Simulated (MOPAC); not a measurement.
**C5H6 (Cyclopropylacetylene) at MNDO**

What is the adiabatic ionisation energy of C5H6 (Cyclopropylacetylene) at MNDO? 

The results are computed with MOPAC 23.2.5.

3 further runs of the same task are left out: 1 that didn't finish, 2 set aside as unsound or not needed.

**Measured values to compare with.**

From NIST CCCBDB, for the gas: dipole moment 0.89 D.

The results are compared with them further down.

## (1) Starting point

C5H6: 11 atoms, total charge 0, spin state singlet. SMILES: `C#CC1CC1`. All atoms were displaced at random from a relaxed shape. The run starts from this shape.

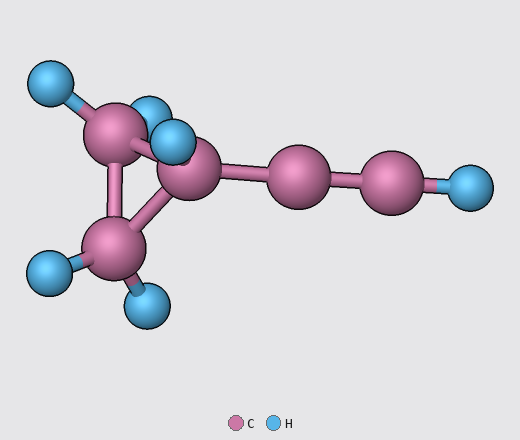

Viewed from a chosen angle; carbon pink, hydrogen blue.

## (2) A geometry optimisation at MNDO

File calc.mop:

```
mndo mullik gnorm=0.02 bonds ef cycles=300 disp aux(precision=6) t=10m threads=1
C5H6 charge 0

C     -0.880667     2.325037     0.203584
C     -0.236153     1.298441     0.272961
C      0.486449     0.078705     0.367090
C     -0.234343    -1.223556     0.353757
C      0.598542    -0.819852    -0.854089
H     -1.419003     3.193207     0.146807
H      1.358681     0.160589     0.991154
H      0.119829    -2.021964     0.994441
H     -1.320617    -1.190729     0.257288
H      1.516774    -1.321755    -1.020663
H      0.039899    -0.519184    -1.735385
```

Command:

```bash
$ mopac calc.mop
```

calc.out:

```text
MOPAC v23.2.5
MNDO CALCULATION RESULTS
[...]
 *  GNORM      - EXIT WHEN GRADIENT NORM DROPS BELOW 0.020
[...]
           Empirical Formula: C5 H6  =    11 atoms
      MOLECULAR POINT GROUP   :   Cs
[...]
 CYCLE:     1 TIME:   0.004 TIME LEFT: 10.00M  GRAD.:   124.650 HEAT:  69.98090
[...]
 CYCLE:    49 TIME:   0.000 TIME LEFT: 10.00M  GRAD.:     0.023 HEAT:  65.33101
[...]
     SCF FIELD WAS ACHIEVED
[...]
                              SUM =         65.33101 KCAL/MOL = FINAL HEAT OF FORMATION
          TOTAL ENERGY            =       -721.71626 EV
          ELECTRONIC ENERGY       =      -2500.08574 EV
          CORE-CORE REPULSION     =       1778.36948 EV
          COSMO AREA              =        119.80 SQUARE ANGSTROMS
          COSMO VOLUME            =        103.89 CUBIC ANGSTROMS
          GRADIENT NORM           =          0.02314          =       0.00698 PER ATOM
          IONIZATION POTENTIAL    =         10.169555 EV
          HOMO LUMO ENERGIES (EV) =        -10.170  1.631
          NO. OF FILLED LEVELS    =         13
          MOLECULAR WEIGHT        =         66.1024         POINT GROUP:  Cs
[...]
                             CARTESIAN COORDINATES
   1    C       -0.863042189     2.372218024     0.225752112
   2    C       -0.269960103     1.333374504     0.272719077
   3    C        0.460859141     0.105023803     0.348096933
   4    C       -0.233801819    -1.268192591     0.349779222
   5    C        0.595539411    -0.848137806    -0.852634558
   6    H       -1.384066164     3.283449442     0.184534548
   7    H        1.350057178     0.204052804     0.996165318
   8    H        0.145217089    -2.045483632     1.023805683
   9    H       -1.324449270    -1.328874639     0.261171643
  10    H        1.565260858    -1.326164505    -1.034919060
  11    H        0.096241099    -0.609402059    -1.798530750
           Empirical Formula: C5 H6  =    11 atoms
[...]
              NET ATOMIC CHARGES AND DIPOLE CONTRIBUTIONS
  ATOM NO.   TYPE          CHARGE      No. of ELECS.   s-Pop       p-Pop
    1          C          -0.127176        4.1272     1.22787     2.89930
    2          C          -0.138922        4.1389     1.19725     2.94168
    3          C           0.004050        3.9960     1.17376     2.82219
    4          C          -0.053046        4.0530     1.22176     2.83128
    5          C          -0.053083        4.0531     1.22176     2.83132
    6          H           0.157013        0.8430     0.84299
    7          H           0.051842        0.9482     0.94816
    8          H           0.037845        0.9622     0.96216
    9          H           0.041817        0.9582     0.95818
   10          H           0.037833        0.9622     0.96217
   11          H           0.041829        0.9582     0.95817
 DIPOLE           X         Y         Z       TOTAL
 POINT-CHG.    -0.019    -0.272    -0.108     0.294
 HYBRID        -0.045     0.165     0.026     0.173
 SUM           -0.065    -0.108    -0.082     0.150
[...]
 * JOB ENDED NORMALLY *
[...]
```

It took 0.1 s on 1 thread of Arm Neoverse V1, shared host.

Step by step:

```tsv
step	energy from the first frame kept (eV)	largest force (eV/Å)
0	0.0000	3.0285
2	-0.1262	1.9092
4	-0.1573	1.5040
6	-0.1784	0.8218
8	-0.1888	0.4108
10	-0.1924	0.1101
12	-0.1945	0.1354
14	-0.1973	0.1187
16	-0.1998	0.0850
18	-0.2008	0.0454
20	-0.2011	0.0266
22	-0.2013	0.0208
24	-0.2014	0.0129
26	-0.2015	0.0133
28	-0.2016	0.0121
30	-0.2016	0.0045
32	-0.2016	0.0026
34	-0.2016	0.0014
36	-0.2016	0.0006
38	-0.2016	0.0006
40	-0.2016	0.0006
42	-0.2016	0.0006
44	-0.2016	0.0006
46	-0.2016	0.0007
48	-0.2016	0.0006
```

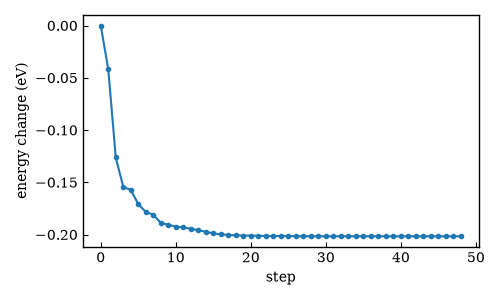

Energy along the run.

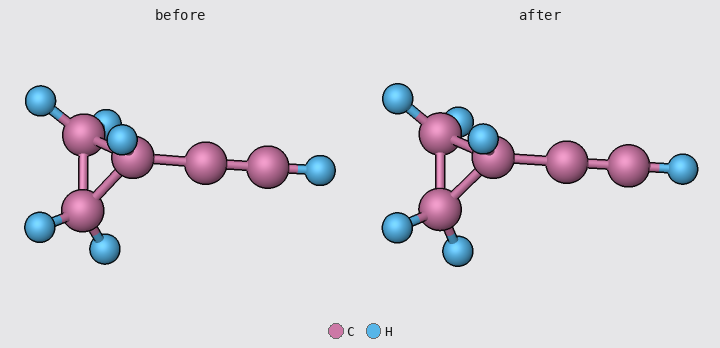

Before and after, at one scale.

After the run. Bond lengths: C1–C2 1.197 Å, C2–C3 1.431 Å, C3–C4 1.539 Å, C3–C5 1.539 Å, C4–C5 1.520 Å, C1–H6 1.050 Å, C3–H7 1.105 Å, C4–H8 1.096 Å, C4–H9 1.096 Å, C5–H10 1.096 Å, C5–H11 1.096 Å. Some angles: C1–C2–C3 178.7°, C2–C3–C4 122.4°, C2–C3–C5 122.4°, C4–C3–C5 59.2°, C3–C4–C5 60.4°, C3–C5–C4 60.4°, C2–C1–H6 180.0°, C2–C3–H7 111.4°, C4–C3–H7 116.3°, C5–C3–H7 116.3°.

## (3) The doublet cation: a geometry optimisation at MNDO

File run.mop:

```
GNORM=0.05 CYCLES=300 DISP CHARGE=1 MNDO AUX(PRECISION=6) THREADS=1


C     -0.863042 1     2.372218 1     0.225752 1
C     -0.269960 1     1.333375 1     0.272719 1
C      0.460859 1     0.105024 1     0.348097 1
C     -0.233802 1    -1.268193 1     0.349779 1
C      0.595539 1    -0.848138 1    -0.852635 1
H     -1.384066 1     3.283449 1     0.184535 1
H      1.350057 1     0.204053 1     0.996165 1
H      0.145217 1    -2.045484 1     1.023806 1
H     -1.324449 1    -1.328875 1     0.261172 1
H      1.565261 1    -1.326165 1    -1.034919 1
H      0.096241 1    -0.609402 1    -1.798531 1
```

Command:

```bash
$ mopac run.mop
```

run.out:

```text
MOPAC v23.2.5
MNDO CALCULATION RESULTS
[...]
 *  GNORM      - EXIT WHEN GRADIENT NORM DROPS BELOW 0.050
[...]
           Empirical Formula: C5 H6  =    11 atoms
      MOLECULAR POINT GROUP   :   Cs
[...]
 CYCLE:     1 TIME:   0.004 TIME LEFT:  2.00D  GRAD.:   227.703 HEAT:  291.1183
[...]
 CYCLE:   117 TIME:   0.004 TIME LEFT:  2.00D  GRAD.:     0.047 HEAT:  273.7198
[...]
     SCF FIELD WAS ACHIEVED
[...]
                              SUM =        273.71977 KCAL/MOL = FINAL HEAT OF FORMATION
          TOTAL ENERGY            =       -712.67967 EV
          ELECTRONIC ENERGY       =      -2410.61575 EV
          CORE-CORE REPULSION     =       1697.93608 EV
          COSMO AREA              =        124.23 SQUARE ANGSTROMS
          COSMO VOLUME            =        107.76 CUBIC ANGSTROMS
          GRADIENT NORM           =          0.04670          =       0.01408 PER ATOM
          IONIZATION POTENTIAL    =         14.237000 EV
          ALPHA SOMO LUMO (EV)    =        -14.237 -7.677
          BETA  SOMO LUMO (EV)    =        -16.890 -7.614
          NO. OF ALPHA ELECTRONS  =         13
          NO. OF BETA  ELECTRONS  =         12
          MOLECULAR WEIGHT        =         66.1024         POINT GROUP:  C1
[...]
                             CARTESIAN COORDINATES
   1    C       -0.970469764     2.517051576     0.417211388
   2    C       -0.339070849     1.475599825     0.485529455
   3    C        0.388207356     0.315793257     0.573073250
   4    C       -0.089385691    -1.031219883     0.120958400
   5    C        0.654338870    -1.452100977    -1.105082654
   6    H       -1.520574171     3.422175020     0.357920187
   7    H        1.400311499     0.376223114     1.003570050
   8    H        0.095469528    -1.763253918     0.946976136
   9    H       -1.186584351    -1.036504771    -0.072635665
  10    H        1.579295924    -2.009138980    -1.027559274
  11    H        0.239048769    -1.263587023    -2.086874785
           Empirical Formula: C5 H6  =    11 atoms
[...]
              NET ATOMIC CHARGES AND DIPOLE CONTRIBUTIONS
  ATOM NO.   TYPE          CHARGE      No. of ELECS.   s-Pop       p-Pop
    1          C           0.310415        3.6896     1.25916     2.43042
    2          C          -0.330130        4.3301     1.18776     3.14237
    3          C           0.494170        3.5058     1.25041     2.25542
    4          C          -0.050073        4.0501     1.20974     2.84033
    5          C          -0.092025        4.0920     1.27943     2.81260
    6          H           0.214695        0.7853     0.78531
    7          H           0.113129        0.8869     0.88687
    8          H           0.092025        0.9080     0.90797
    9          H           0.074179        0.9258     0.92582
   10          H           0.087922        0.9121     0.91208
   11          H           0.085692        0.9143     0.91431
 DIPOLE           X         Y         Z       TOTAL
 POINT-CHG.    -0.411     2.842     1.321     3.161
 HYBRID        -0.053     0.170     0.138     0.225
 SUM           -0.464     3.012     1.459     3.379
[...]
                    (S**2)  =    0.760049
[...]
 * JOB ENDED NORMALLY *
[...]
```

Wall time 0.34 s (1 thread of Arm Neoverse V1, shared host).

The path in brief:

```tsv
step	energy from the first frame kept (eV)	largest force (eV/Å)
0	0.0000	6.7488
5	-0.4233	0.6002
10	-0.4291	0.1393
15	-0.4297	0.0128
20	-0.4328	0.3537
25	-0.4620	0.3151
30	-0.5544	0.9086
35	-0.6928	1.1242
40	-0.7442	0.1613
45	-0.7468	0.0238
50	-0.7481	0.0786
55	-0.7491	0.0649
60	-0.7512	0.0734
65	-0.7525	0.0902
70	-0.7526	0.0550
75	-0.7531	0.0181
80	-0.7537	0.0298
85	-0.7541	0.0606
90	-0.7542	0.0049
95	-0.7541	0.0444
100	-0.7543	0.0137
105	-0.7544	0.0295
110	-0.7545	0.0191
115	-0.7545	0.0038
116	-0.7545	0.0011
```

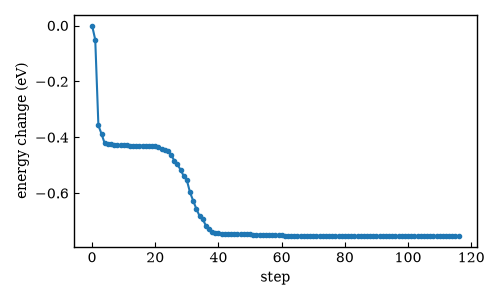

Energy along the run.

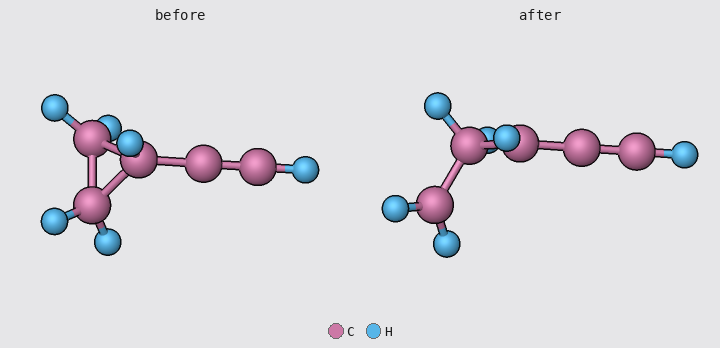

Before and after, at one scale.

After the run. Bond lengths: C1–C2 1.220 Å, C2–C3 1.372 Å, C3–C4 1.499 Å, C4–C5 1.494 Å, C1–H6 1.061 Å, C3–H7 1.102 Å, C4–H8 1.119 Å, C4–H9 1.114 Å, C5–H10 1.083 Å, C5–H11 1.083 Å. Some angles: C1–C2–C3 179.0°, C2–C3–C4 124.9°, C3–C4–C5 110.0°, C2–C1–H6 179.9°, C2–C3–H7 117.8°, C4–C3–H7 117.4°, C3–C4–H8 108.2°, C3–C4–H9 111.7°, C5–C4–H8 109.8°, C5–C4–H9 110.3°.

## (4) What came out

At MNDO:

| quantity | value |
| --- | --- |
| run 1, MNDO: total energy at the end | -26.52258 Eh |
| run 1, MNDO: dipole moment | 0.15 D |
| run 1, MNDO: HOMO energy | -10.17 eV |
| run 1, MNDO: LUMO energy | 1.63 eV |
| run 1, MNDO: HOMO–LUMO gap | 11.80 eV |
| run 1, MNDO: heat of formation | 65.3 kcal/mol |
| doublet cation: total energy at the end | -26.19049 Eh |
| doublet cation: HOMO energy (over α and β) | -14.24 eV |
| doublet cation: LUMO energy (over α and β) | -7.68 eV |
| doublet cation: heat of formation | 273.7 kcal/mol |
| doublet cation: ⟨S²⟩ | 0.760 |
| adiabatic ionisation energy (to the doublet cation, no zero-point term) | 9.037 eV |

**Reading.** The adiabatic ionisation energy (to the doublet cation, no zero-point term) is 9.04 eV (872 kJ/mol). The second species lost a bond as it relaxed, so this leads to another structure. The optimisation (run 1, MNDO) took 48 steps and changed the energy by -0.202 eV. Mulliken charges (run 1, MNDO) run from -0.16 on C1 to +0.20 on H6. The measured dipole moment is 0.89 D (NIST CCCBDB); the computed value is 0.74 D (83 %) too low. The optimisation (doublet cation) took 116 steps and changed the energy by -0.754 eV. Bonds broke or formed on the way.
